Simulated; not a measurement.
# NH4 (doublet): correlated methods under varied settings at distance N1–H4 along a hydrogen transfer = 1.126 Å

What do other methods and options give for NH4 (doublet) at this geometry, and how long do they take?

Program: an electronic-structure code, Gaussian basis. Level of theory: the settings change from run to run. These are calculated values, not measurements.

24 further runs of the same task are left out: 1 that didn't finish, 23 set aside as unsound or not needed.

**1. What is computed**

The geometry derives from fragments relaxed apart (PBE0/def2-TZVP) and kept rigid, so it is no stationary point. A hydrogen atom is moved between rigid fragments.

5 atoms, charge 0, spin multiplicity 2.

Atoms are counted from 1 here; the program's logs count them from 0.

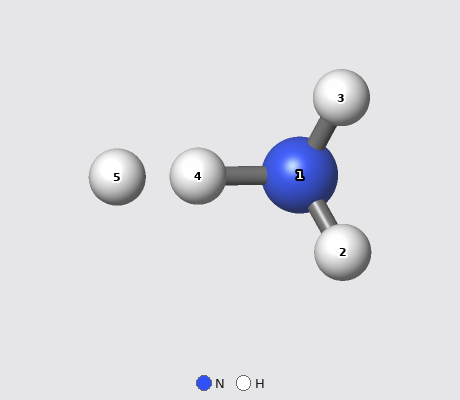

The structure; nitrogen blue, hydrogen white; atoms are numbered from 1 in the order of the file.

**2. CASSCF(3,3)/STO-3G**

in.yaml

```yaml
crystal:
  periodic: [false, false, false]
  atoms:
    - {symbol: N, position_ang: [-0.142735, -0.031601, -0.049186]}
    - {symbol: H, position_ang: [-0.440015, 0.936233, -0.049186]}
    - {symbol: H, position_ang: [-0.440014, -0.433900, 0.831073]}
    - {symbol: H, position_ang: [0.983265, -0.031600, -0.049187]}
    - {symbol: H, position_ang: [1.880265, -0.031600, -0.049187]}
basis:
  gaussian: {orbitals: STO-3G}
magnetization: {spin_polarized: false, initial_magnetization: 1}
correlation: {active_space: {window: {electrons: 3, orbitals: 3}}}
```

Run with:

```console
dft run in.yaml --threads 1 --pin off --events-out ev --progress --plain --max-ram 2393MiB
```

Output:

```text
Functional definition: HF
  name "HF"
  cite "Fock, Z. Phys. 61, 126 (1930) doi:10.1007/BF01340294"
  parent pbe
  exchange = exact_x
  correlation = 0
113 factors; integrals over basis functions are off by at most 3.4e-5 eV
mean field evaluation 1: about -1520.1954 eV, gradient 8.2e0 eV
mean field evaluation 2: about -1520.2490 eV, gradient 8.3e0 eV
mean field evaluation 4: about -1520.4976 eV, gradient 1.1e0 eV
mean field evaluation 8: about -1520.5316 eV, gradient 1.1e-1 eV
mean field -1520.53193724 eV, -55.8785180400 hartree, gradient 2.4e-6 eV, S^2 0.750000; 0 other end points of the search recorded, 0 dependent functions left out
reference -1520.53193724 eV, -55.8785180400 hartree; 6, 5 occupied and 3, 4 virtual orbitals, 113 factors
state -1521.35749226 eV, -55.9088566275 hartree
Total energy: -1521.35749226 eV, -55.9088566275 hartree
```

It took 0.09 s on 1 thread of Arm Neoverse V1, shared host.

From the report: 9 determinants; active occupations 1.97, 1.00, 0.03.

**3. CCSD(T) on ROHF/def2-SVPD**

in.yaml: that of step 2 with these lines changed.

```diff
@@ -9,4 +9,4 @@
 basis:
-  gaussian: {orbitals: STO-3G}
+  gaussian: {orbitals: def2-SVPD}
 magnetization: {spin_polarized: false, initial_magnetization: 1}
-correlation: {active_space: {window: {electrons: 3, orbitals: 3}}}
+correlation: {method: ccsd_t, electrons: outside_noble_gas}
```

Launched as before.

Output:

```text
Functional definition: HF
  name "HF"
  cite "Fock, Z. Phys. 61, 126 (1930) doi:10.1007/BF01340294"
  parent pbe
  exchange = exact_x
  correlation = 0
511 factors; integrals over basis functions are off by at most 1.2e-3 eV
mean field evaluation 1: about -1538.8413 eV, gradient 2.3e1 eV
mean field evaluation 2: about -1538.8417 eV, gradient 2.3e1 eV
mean field evaluation 4: about -1540.1935 eV, gradient 2.5e0 eV
mean field evaluation 8: about -1540.2534 eV, gradient 2.1e-1 eV
mean field evaluation 16: about -1540.2301 eV, gradient 7.5e-1 eV
mean field evaluation 32: about -1537.2449 eV, gradient 1.2e1 eV
mean field -1540.25437313 eV, -56.6033041905 hartree, gradient 3.4e-6 eV, S^2 0.750000; 1 other end points of the search recorded, 0 dependent functions left out
1 core orbitals not correlated: weight in the atoms' cores, before any rotation towards them, 1.000 or more for the frozen orbitals, at most 0.000 for the correlated occupied ones
reference -1540.25437313 eV, -56.6033041905 hartree; 5, 4 occupied and 46, 47 virtual orbitals, 511 factors
second order -5.84770038 eV of doubles, -0.11610798 eV of singles
cycle   1  -6.21717428 eV  change   -2.5e-1 eV  update   5.3e-2
cycle   2  -6.38658411 eV  change   -1.7e-1 eV  update   2.0e-2
cycle   3  -6.42800977 eV  change   -4.1e-2 eV  update   1.1e-2
cycle   4  -6.42820620 eV  change   -2.0e-4 eV  update   6.0e-3
cycle   5  -6.43047514 eV  change   -2.3e-3 eV  update   3.6e-3
cycle   6  -6.43139469 eV  change   -9.2e-4 eV  update   1.8e-3
cycle   7  -6.43166505 eV  change   -2.7e-4 eV  update   7.5e-4
cycle   8  -6.43178526 eV  change   -1.2e-4 eV  update   2.7e-4
cycle   9  -6.43172592 eV  change    5.9e-5 eV  update   9.7e-5
cycle  10  -6.43172609 eV  change   -1.7e-7 eV  update   2.9e-5
cycle  11  -6.43173448 eV  change   -8.4e-6 eV  update   1.0e-5
perturbative correction -0.18067988 eV, -0.0066398631 hartree
Total energy: -1546.86678749 eV, -56.8463059362 hartree
```

Run time: 1.5 s. Hardware: 1 thread of Arm Neoverse V1, shared host.

From the report: correlation -6.6124 eV; T1 0.025; largest double amplitude 0.03.

**4. CCSD on UHF/def2-SVP**

in.yaml: that of step 3 with these lines changed.

```diff
@@ -9,4 +9,4 @@
 basis:
-  gaussian: {orbitals: def2-SVPD}
-magnetization: {spin_polarized: false, initial_magnetization: 1}
-correlation: {method: ccsd_t, electrons: outside_noble_gas}
+  gaussian: {orbitals: def2-SVP}
+magnetization: {spin_polarized: true, initial_magnetization: 1}
+correlation: {method: ccsd, electrons: valence, diis_vectors: 1}
```

The command is unchanged.

Output:

```text
Functional definition: HF
  name "HF"
  cite "Fock, Z. Phys. 61, 126 (1930) doi:10.1007/BF01340294"
  parent pbe
  exchange = exact_x
  correlation = 0
352 factors; integrals over basis functions are off by at most 1.4e-3 eV
mean field evaluation 1: about -1538.6186 eV, gradient 1.8e1 eV
mean field evaluation 2: about -1538.6186 eV, gradient 1.8e1 eV
mean field evaluation 4: about -1540.2227 eV, gradient 2.1e0 eV
mean field evaluation 8: about -1540.2714 eV, gradient 2.4e-3 eV
mean field evaluation 16: about -1540.2228 eV, gradient 2.1e0 eV
mean field evaluation 32: about -1537.4117 eV, gradient 1.2e0 eV
mean field -1540.27128217 eV, -56.6039255864 hartree, gradient 2.8e-6 eV, S^2 0.775737; 1 other end points of the search recorded, 0 dependent functions left out
determinant -1540.27128217 eV, -56.6039255864 hartree, with singles and doubles -1546.11490057 eV, -56.8186746016 hartree
determinant -1537.35723898 eV, -56.4968364744 hartree, with singles and doubles -1543.08119063 eV, -56.7071878178 hartree
1 core orbitals not correlated: weight in the atoms' cores, before any rotation towards them, 1.000 or more for the frozen orbitals, at most 0.000 for the correlated occupied ones
reference -1540.27128217 eV, -56.6039255864 hartree; 5, 4 occupied and 28, 29 virtual orbitals, 352 factors
second order -5.27867656 eV of doubles, -0.00000000 eV of singles
cycle   1  -5.84390752 eV  change   -2.9e-4 eV  update   1.2e-3
cycle   2  -5.84427633 eV  change   -3.7e-4 eV  update   9.6e-4
cycle   3  -5.84402292 eV  change    2.5e-4 eV  update   3.0e-4
cycle   4  -5.84412406 eV  change   -1.0e-4 eV  update   1.5e-4
cycle   5  -5.84422702 eV  change   -1.0e-4 eV  update   5.3e-5
cycle   6  -5.84428955 eV  change   -6.3e-5 eV  update   2.6e-5
cycle   7  -5.84431129 eV  change   -2.2e-5 eV  update   1.1e-5
cycle   8  -5.84431904 eV  change   -7.8e-6 eV  update   5.7e-6
Total energy: -1546.11560121 eV, -56.8187003498 hartree
```

It took 0.69 s on 1 thread of Arm Neoverse V1, shared host.

From the report: ⟨S²⟩ of the determinant 0.776 (pure doublet: 0.75); correlation -5.8443 eV; T1 0.014; largest double amplitude 0.03.

**5. CCSDT on UHF/6-31G**

in.yaml: that of step 4 with these lines changed.

```diff
@@ -9,4 +9,4 @@
 basis:
-  gaussian: {orbitals: def2-SVP}
+  gaussian: {orbitals: 6-31G}
 magnetization: {spin_polarized: true, initial_magnetization: 1}
-correlation: {method: ccsd, electrons: valence, diis_vectors: 1}
+correlation: {method: ccsdt, electrons: outside_noble_gas}
```

Same command.

Output:

```text
Functional definition: HF
  name "HF"
  cite "Fock, Z. Phys. 61, 126 (1930) doi:10.1007/BF01340294"
  parent pbe
  exchange = exact_x
  correlation = 0
394 factors; integrals over basis functions are off by at most 4.9e-8 eV
mean field evaluation 1: about -1539.1333 eV, gradient 1.7e1 eV
mean field evaluation 2: about -1539.1323 eV, gradient 1.7e1 eV
mean field evaluation 4: about -1540.5759 eV, gradient 1.9e0 eV
mean field evaluation 8: about -1540.6199 eV, gradient 3.8e-2 eV
mean field evaluation 16: about -1540.5765 eV, gradient 1.9e0 eV
mean field evaluation 32: about -1540.6196 eV, gradient 2.7e-6 eV
mean field evaluation 64: about -1537.8440 eV, gradient 2.4e-4 eV
mean field -1540.61959004 eV, -56.6167256644 hartree, gradient 2.7e-6 eV, S^2 0.776078; 2 other end points of the search recorded, 0 dependent functions left out
determinant -1540.61959004 eV, -56.6167256644 hartree, with singles and doubles -1544.32309148 eV, -56.7528268321 hartree
determinant -1537.84396622 eV, -56.5147233705 hartree, with singles and doubles -1541.34722142 eV, -56.6434656245 hartree
1 core orbitals not correlated: weight in the atoms' cores, before any rotation towards them, 1.000 or more for the frozen orbitals, at most 0.000 for the correlated occupied ones
reference -1540.61959004 eV, -56.6167256644 hartree; 5, 4 occupied and 11, 12 virtual orbitals, 394 factors
second order -3.24610360 eV of doubles, -0.00000000 eV of singles
cycle   1  -3.49887414 eV  change   -2.5e-1 eV  update   5.0e-2
cycle   2  -3.71223607 eV  change   -2.1e-1 eV  update   2.1e-2
cycle   3  -3.75904333 eV  change   -4.7e-2 eV  update   9.3e-3
cycle   4  -3.75791393 eV  change    1.1e-3 eV  update   4.0e-3
cycle   5  -3.75870343 eV  change   -7.9e-4 eV  update   2.4e-3
cycle   6  -3.75974398 eV  change   -1.0e-3 eV  update   1.6e-3
cycle   7  -3.76014608 eV  change   -4.0e-4 eV  update   7.8e-4
cycle   8  -3.76021890 eV  change   -7.3e-5 eV  update   2.7e-4
cycle   9  -3.76017367 eV  change    4.5e-5 eV  update   1.2e-4
cycle  10  -3.76016147 eV  change    1.2e-5 eV  update   5.6e-5
cycle  11  -3.76017309 eV  change   -1.2e-5 eV  update   2.5e-5
cycle  12  -3.76017189 eV  change    1.2e-6 eV  update   1.2e-5
cycle  13  -3.76016610 eV  change    5.8e-6 eV  update   5.6e-6
cycle  14  -3.76016374 eV  change    2.4e-6 eV  update   2.3e-6
cycle  15  -3.76016286 eV  change    8.8e-7 eV  update   9.4e-7
cycle  16  -3.76016248 eV  change    3.9e-7 eV  update   3.8e-7
Total energy: -1544.37975251 eV, -56.7549090867 hartree
```

Run time: 1.1 s. Hardware: 1 thread of Arm Neoverse V1, shared host.

From the report: ⟨S²⟩ of the determinant 0.776 (pure doublet: 0.75); correlation -3.7602 eV; T1 0.014; largest double amplitude 0.05.

**6. CCSDT/def2-SVP**

in.yaml: that of step 5 with these lines changed.

```diff
@@ -9,4 +9,5 @@
 basis:
-  gaussian: {orbitals: 6-31G}
-magnetization: {spin_polarized: true, initial_magnetization: 1}
+  gaussian: {orbitals: def2-SVP}
+magnetization: {spin_polarized: false, initial_magnetization: 1}
+hamiltonian: {xc: {name: PBE0}}
 correlation: {method: ccsdt, electrons: outside_noble_gas}
```

Same command.

Output:

```text
Functional definition: PBE0
  name "PBE0"
  cite "Adamo & Barone, J. Chem. Phys. 110, 6158 (1999) doi:10.1063/1.478522"
  cite "Perdew, Burke & Ernzerhof, Phys. Rev. Lett. 77, 3865 (1996) doi:10.1103/PhysRevLett.77.3865"
  parent pbe
  parameter a = 0.25
  parameter kappa = 0.804
  parameter beta = 0.06672455060314922
  exchange = (1 - a)*pbe_x(kappa = kappa, mu = beta*pi^2/3) + a*exact_x
  correlation = pbe_c(beta = beta)
626 factors; integrals over basis functions are off by at most 1.9e-7 eV
mean field evaluation 1: about -1544.9307 eV, gradient 4.1e1 eV
mean field evaluation 2: about -1544.9294 eV, gradient 4.1e1 eV
mean field evaluation 4: about -1548.4014 eV, gradient 9.5e0 eV
mean field evaluation 8: about -1548.7660 eV, gradient 9.7e-2 eV
mean field evaluation 16: about -1548.7660 eV, gradient 1.5e-6 eV
mean field -1548.76601422 eV, -56.9161012313 hartree, gradient 1.5e-6 eV, S^2 0.750000; 1 other end points of the search recorded, 0 dependent functions left out
mean field evaluation 32: about -1540.2713 eV, gradient 2.3e-4 eV
1 core orbitals not correlated: weight in the atoms' cores, before any rotation towards them, 1.000 or more for the frozen orbitals, at most 0.000 for the correlated occupied ones
reference -1539.89346309 eV, -56.5900409912 hartree; 5, 4 occupied and 28, 29 virtual orbitals, 626 factors
second order -5.59549158 eV of doubles, -0.22696909 eV of singles
cycle   1  -6.02151393 eV  change   -2.0e-1 eV  update   5.3e-2
cycle   2  -6.25937655 eV  change   -2.4e-1 eV  update   2.1e-2
cycle   3  -6.35453255 eV  change   -9.5e-2 eV  update   8.4e-3
cycle   4  -6.35021482 eV  change    4.3e-3 eV  update   2.6e-3
cycle   5  -6.34761205 eV  change    2.6e-3 eV  update   1.4e-3
cycle   6  -6.34942755 eV  change   -1.8e-3 eV  update   5.8e-4
cycle   7  -6.34945239 eV  change   -2.5e-5 eV  update   2.8e-4
cycle   8  -6.34936453 eV  change    8.8e-5 eV  update   1.4e-4
cycle   9  -6.34937705 eV  change   -1.3e-5 eV  update   7.0e-5
cycle  10  -6.34932066 eV  change    5.6e-5 eV  update   2.9e-5
cycle  11  -6.34935800 eV  change   -3.7e-5 eV  update   1.2e-5
cycle  12  -6.34936252 eV  change   -4.5e-6 eV  update   6.1e-6
cycle  13  -6.34936682 eV  change   -4.3e-6 eV  update   3.7e-6
cycle  14  -6.34936678 eV  change    3.7e-8 eV  update   2.3e-6
cycle  15  -6.34936637 eV  change    4.2e-7 eV  update   1.2e-6
cycle  16  -6.34936587 eV  change    5.0e-7 eV  update   7.2e-7
Total energy: -1546.24282896 eV, -56.8233758831 hartree
```

It took 4.2 s on 1 thread of Arm Neoverse V1, shared host.

From the report: correlation -6.3494 eV; T1 0.018; largest double amplitude 0.04. The orbitals are Kohn-Sham ones, so correlation energy and T1 don't compare with those on Hartree-Fock orbitals.

[end of part 1 of 2]
